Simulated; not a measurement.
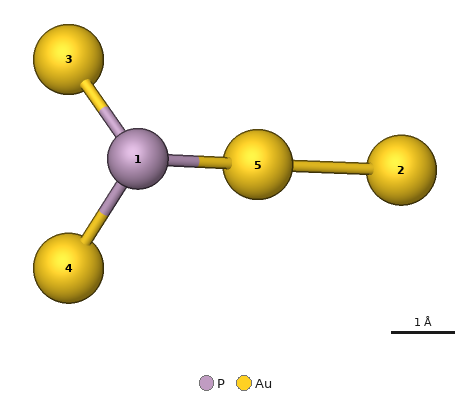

The input geometry (ball-and-stick view, seen at a tilt; atoms are numbered from 1 in the order of the input). Sticks mark near contacts.

## Single-point calculation of Au₄P (charge −1)

Au₄P, charge −1, computed with RKS B97/def2-mTZVP.

The geometry comes from this level: B3LYP-D4/def2-SVPD. Figures and captions count atoms from 1; the log counts them from 0 in places.

The input
```yaml
crystal:
  periodic: [false, false, false]
  atoms:
    - {symbol: P, position_ang: [-0.645367, -1.114585, 0.712393]}
    - {symbol: Au, position_ang: [1.667218, 3.281751, 0.458458]}
    - {symbol: Au, position_ang: [-2.219841, -0.776391, -0.964324]}
    - {symbol: Au, position_ang: [0.755413, -2.325827, -0.693108]}
    - {symbol: Au, position_ang: [0.442587, 0.935052, 0.486581]}
basis:
  gaussian: {orbitals: def2-mTZVP, nuclear_model: gaussian, point_charges: [{charge: -1.00, position_ang: [6.245, -0.242, 0.153]}]}
total_charge: -1
hamiltonian: {xc: {name: B97}, pseudopotentials: {relativity: none}}
scf: {omitted_lower_state_checks: [starts]}
output: {forces: true}
```

Hardware: 4 threads of Arm Neoverse V2, 23 GiB of memory available, shared host.

Launch command:
```bash
dft run in.yaml --threads 4 --pin off --events-out ev --progress --plain --max-ram 4787MiB
```

What the program printed
```
Functional definition: B97
  name "B97"
  cite "Becke, J. Chem. Phys. 107, 8554 (1997) doi:10.1063/1.475007"
  parameter cx = 0.1943
  parameter cx0 = 0.8094
  parameter cx1 = 0.5073
  parameter cx2 = 0.7481
  parameter css0 = 0.1737
  parameter css1 = 2.3487
  parameter css2 = -2.4868
  parameter cos0 = 0.9454
  parameter cos1 = 0.7471
  parameter cos2 = -4.5961
  exchange = spin_sum(e_x_unif_s*poly(b97_u_x, cx0, cx1, cx2)) + cx*exact_x
  correlation = spin_sum(e_c_pw_same_spin*poly(b97_u_same, css0, css1, css2))
      + integral(e_c_pw_opposite_spin*poly(b97_u_opposite, cos0, cos1, cos2))
these checks for a lower state are left out or cut short: starts
1889 factors; integrals over basis functions are off by at most 2.8e-4 eV
mean field evaluation 1: about -24065.9488 eV, gradient 1.6e1 eV
mean field evaluation 2: about -24063.5098 eV, gradient 3.7e1 eV
mean field evaluation 4: about -24066.7344 eV, gradient 2.8e0 eV
mean field evaluation 8: about -24066.9402 eV, gradient 4.5e-1 eV
mean field evaluation 16: about -24066.9406 eV, gradient 7.8e-4 eV
mean field -24066.94064947 eV, -884.4437557098 hartree, gradient 1.4e-5 eV, S^2 0.000000; 0 other end points of the search recorded, 0 dependent functions left out
the calculation of the forces begins
reference -24066.94067645 eV, -884.4437567013 hartree; 46, 46 occupied and 120, 120 virtual orbitals, 1889 factors
Total energy: -24066.94067645 eV, -884.4437567013 hartree
Atom 0 at    -0.645367    -1.114585     0.712393 Å, force     0.024349    -0.041572    -0.071728 eV/Å
Atom 1 at     1.667218     3.281751     0.458458 Å, force    -0.152052    -0.022905     0.019252 eV/Å
Atom 2 at    -2.219841    -0.776391    -0.964324 Å, force    -0.090507    -0.016138    -0.020277 eV/Å
Atom 3 at     0.755413    -2.325827    -0.693108 Å, force    -0.028887     0.039895     0.075712 eV/Å
Atom 4 at     0.442587     0.935052     0.486581 Å, force    -0.014431     0.133456     0.012785 eV/Å
Dipole moment:     0.356887    -0.647250    -0.433746 e Å
Checks for a lower state left out: starts
```

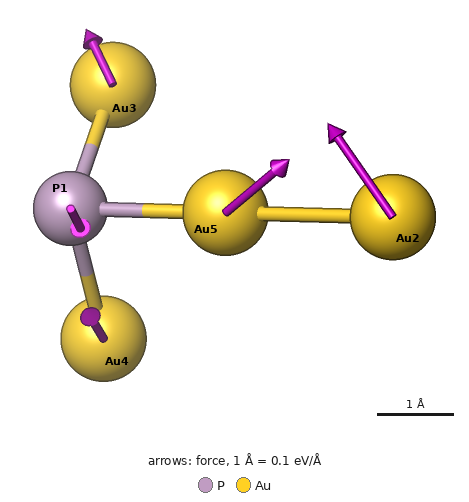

Forces on the atoms as pink arrows (ball-and-stick view, seen at a tilt; atoms are numbered from 1 in the order of the input). The largest act on Au2 (0.15 eV/Å); Au5 (0.13 eV/Å); Au3, Au4 (0.09 eV/Å); P1 (0.09 eV/Å). The geometry is not a stationary point of this energy.

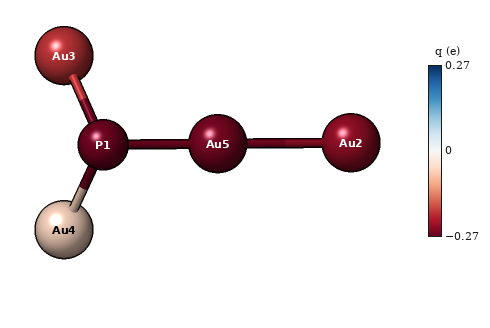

Mulliken charges, as the colour of each atom (ball-and-stick view, seen on its broad side; atoms are numbered from 1 in the order of the input; Mulliken charges depend strongly on the basis). By element: P −0.26 and Au −0.25 to −0.06 e.

Summary

| quantity | value |
| --- | --- |
| outcome | converged |
| total energy | −24066.9407 eV |
| SCF solution under orbital rotations | stable |
| largest force (length of the vector) | 0.155 eV/Å |
| wall time | 12 s (CPU time 46 s) |
| peak memory | 0.71 GiB |
